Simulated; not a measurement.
**Energy of Al along a strain of the cell**

System: Al (P6₃/mmc, 4 atoms in the cell).
Method: DFT PBE+D3(BJ), scalar-relativistic, plane waves, PAW, no spin polarisation.

The 6 runs differ only in the geometry, by a strain of the cell at fixed fractional positions. Against run 4, the strain is εxx = 0.11 η, εyy = 0.11 η and εzz = η. The structure derives from a Materials Project entry.

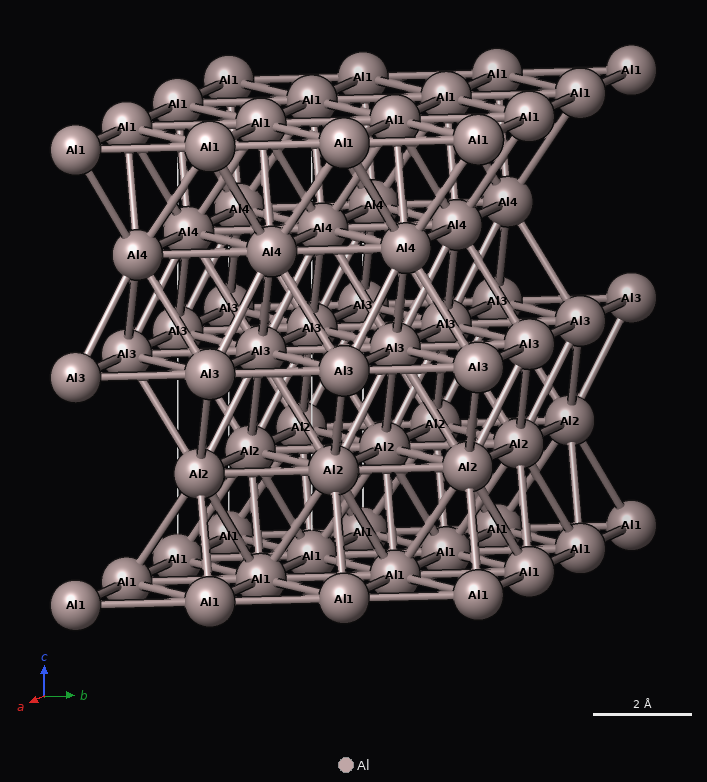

Figure 1. The structure of run 4 (ball-and-stick view of the cell of the calculation, repeated 3 × 3 × 1, seen slightly off an axis; atoms are numbered from 1 in the order of the input).

## Input of run 4
```yaml
crystal:
  lattice:
    - [2.781, 0.0, 0.0]
    - [-1.3905, 2.4084166479, 0.0]
    - [0.0, 0.0, 9.508]
  atoms:
    - { symbol: Al, position: [0.0, 0.0, 0.0] }
    - { symbol: Al, position: [0.3333333333, 0.6666666667, 0.25] }
    - { symbol: Al, position: [0.0, 0.0, 0.5] }
    - { symbol: Al, position: [0.6666666667, 0.3333333333, 0.75] }
basis:
  ecutwfc: 420
kpoints:
  mp_grid: { grid: [18, 18, 4] }
hamiltonian:
  xc: pbe
  dispersion: d3bj
scf:
  occupations: { method: gaussian, width: 0.15 }
output:
  forces: true
  stress: true
  eigenvalues: true
```

Command:
```bash
dft run input.yaml --threads 2 --pin off --max-ram 4096MiB --backend cpu --events-out ev --progress --plain --runs-dir out
```

Run 2 differs from it as follows:
```diff
-    - [2.781, 0.0, 0.0]
-    - [-1.3905, 2.4084166479, 0.0]
-    - [0.0, 0.0, 9.508]
+    - [2.7472, 0.0, 0.0]
+    - [-1.3736, 2.3791449893, 0.0]
+    - [0.0, 0.0, 8.4433]
```

## Results, with one run withheld

```tsv
run	strain parameter η (%)	free energy per atom, from the lowest run given (meV)	pressure (GPa)
1	−16.7965	315.25	32.32
2	−11.1980	?	?
3	−5.5995	15.36	6.49
4	0.0000	0.00	−0.10
5	5.5985	32.91	−4.29
6	11.1968	91.60	−6.91
```

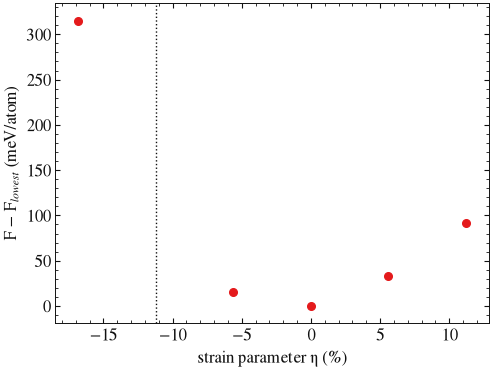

Figure 2. Free energy per atom of the runs given; the dotted line marks run 2.

What should run 2 give?

A cubic polynomial in the coordinate, fitted to the 5 runs given, misses them by at most 0.93 meV per atom. With x = η + 1.1201, it reads F = −2.5785 + 0.48999 x + 0.9074 x² − 0.026599 x³ (meV per atom). At run 2 it gives 111.87 meV per atom, and the run itself gives 103.95. The fit has its minimum at η = −1.3870 %. So low a polynomial doesn't follow these energies more closely.

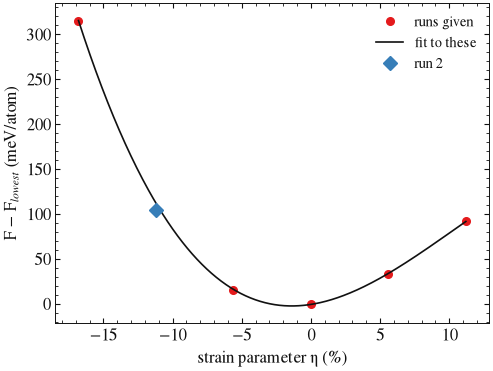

Figure 3. The fit and the withheld run.

## Output, shortened to warnings, some set-up lines, iterations and results (run 2)
```
Basis set: ecut = 420 eV, 1067 PW (Γ), exchange–correlation on 40×40×120 points (8 copies of the dense FFT grid, shifted against one another)
Symmetry: 24 space group operations
k-points: 111 of 1296
Initial density: superposition of atomic densities (neutral atoms: chi_scale 0, normalization atom), corrected by the library's trained network
[...]
SCF iter   1: F=—  HF=-2150.909520 eV  |F-HF|=—  |Δ(HF+E_count)|=         —  Δρ=2.09e-3  dr2=2.64e-3  ethr=1.77e-3  ⟨swp⟩=7.1  Hψ=21139  notcnv=0  defer=8
SCF iter   2: F=—  HF=-2150.908995 eV  |F-HF|=—  |Δ(HF+E_count)|=   5.25e-4  Δρ=1.30e-3  dr2=1.03e-3  ethr=2.20e-5  ⟨swp⟩=1.0  Hψ=2445  notcnv=0  defer=7
SCF iter   3: F=—  HF=-2150.908639 eV  |F-HF|=—  |Δ(HF+E_count)|=   3.57e-4  Δρ=6.51e-5  dr2=1.84e-6  ethr=8.62e-6  ⟨swp⟩=1.9  Hψ=1798  notcnv=0  defer=7
SCF iter   4: F=—  HF=-2150.908751 eV  |F-HF|=—  |Δ(HF+E_count)|=   1.12e-4  Δρ=1.83e-5  dr2=1.43e-7  ethr=1.53e-8  ⟨swp⟩=2.2  Hψ=1987  notcnv=0  defer=7
SCF iter   5: F=-2150.908751 eV  HF=-2150.908751 eV  |F-HF|=3.66e-8  |Δ(HF+E_count)|=   9.02e-8  Δρ=5.00e-6  dr2=4.57e-8  ethr=1.19e-9  ⟨swp⟩=2.0  Hψ=1792  notcnv=0  defer=7
SCF iter   6: F=-2150.908751 eV  HF=-2150.908751 eV  |F-HF|=4.09e-11  |Δ(HF+E_count)|=   1.28e-8  Δρ=4.20e-7  dr2=1.08e-10  ethr=3.81e-10  ⟨swp⟩=5.5  Hψ=7905  notcnv=0
SCF 1 converged in 6 iterations: F = -2150.908751 eV  dr2 = 1.08e-10
SCF converged after 6 iterations
Free energy (F): -2150.908751 eV
Harris-Foulkes:  -2150.908751 eV  (|F-HF|=4.09e-11)
Internal energy: -2150.895053 eV  (E = F + TS)
E sigma→0 (E₀):  -2150.901902 eV
Entropy (-TS):   -0.013698 eV (-3.424 meV/atom)
Fermi energy:    9.921604 eV
--- Per-component energies (eV) ---
  E_band       = 59.934093
  E_kinetic    = 103.056900
  E_local      = 50.280089  (includes V_loc(G=0)·N_el)
  E_nonlocal   = 43.486064
  E_hartree    = 0.668568
  E_xc         = -163.917275
  E_vxc        = -122.281660  (∫ρ·V_xc dr)
  E_paw        = -1870.871620  (= ΣΔE_a)
  E_vpaw       = -15.944427  (= ΣTr[D̂ρ^β])
  E_aug_tail   = -0.000009  (compensation charges beyond the density's cutoff)
  E_ewald      = -311.976263
  E_disp       = -1.621506  (pairwise vdW)
  E_smearing   = -0.013698  (= −TS)
  E_closure    = -0.000000  (closes the sum)
  Σ components = -2150.908751   (vs F -2150.908751, Δ=0.00e0)
--- Forces (eV/Å), atoms counted from 1 ---
  atom   1  Al    -0.00000000    -0.00000000     0.00000000
  atom   2  Al     0.00000000     0.00000000     0.00000000
  atom   3  Al     0.00000000     0.00000000     0.00000000
  atom   4  Al     0.00000000    -0.00000000     0.00000000
  max |Σ_I F_I| component: 2.31e-18 eV/Å
--- Stress (GPa, compression-positive) ---
       13.814229      -0.000000       0.000000
        0.000000      13.814229       0.000000
        0.000000       0.000000      22.467462
  P = ⅓ Tr σ = 16.6986 GPa (166.986 kbar)
```

Cost: 6 timed runs behind this (PBE+D3(BJ) single point; inputs of 4 atoms) needed 0.88 to 1.4 s of wall time each (median 1.2 s), on 2 threads of Intel Xeon 6975P-C (Granite Rapids). The hosts were shared, so the times are rough. The program was a development build.
